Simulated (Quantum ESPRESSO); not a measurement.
# Counting the atoms in a cell of MgF₂

Sellaite (MgF₂), tetragonal, space group P4₂/mnm (No. 136); a = 4.692 Å and c = 3.089 Å. This is the relaxed structure, by PBE in Quantum ESPRESSO.

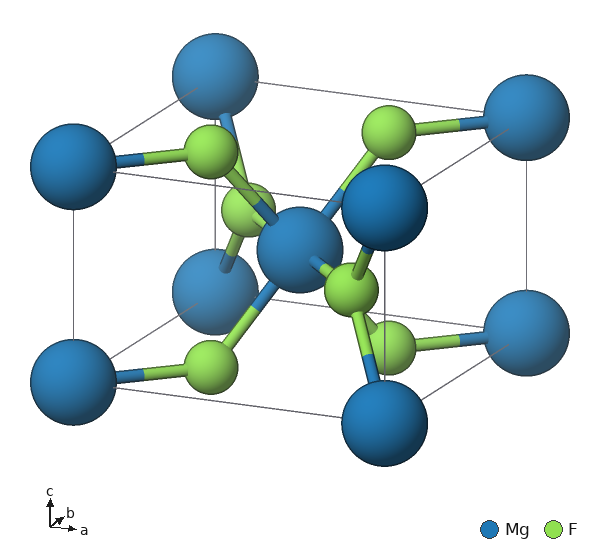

The picture shows more atoms than one cell owns: a corner is shared by eight cells, an edge by four and a face by two. That gives:

| element | place | drawn | share of each | atoms |
| --- | --- | --- | --- | --- |
| Mg | at a corner | 8 | 1/8 | 1 |
| Mg | inside | 1 | 1 | 1 |
| F | on a face | 4 | 1/2 | 2 |
| F | inside | 2 | 1 | 2 |

So the cell holds 2 Mg and 4 F, which is two formula units of MgF₂.

Its volume is 68.00 Å³ and the atoms in it weigh 124.60 u, so the density is 124.60 × 1.6605 / 68.00 = 3.04 g/cm³.

Run time: 89 s on 4 MPI ranks of Arm Neoverse N1, shared host (Quantum ESPRESSO's pw.x, cell relaxation, PBE, MgF2, 6 atoms, k-mesh 4×4×6, cutoff 884.4 eV).

[This study's Quantum ESPRESSO runs used version 7.5.]
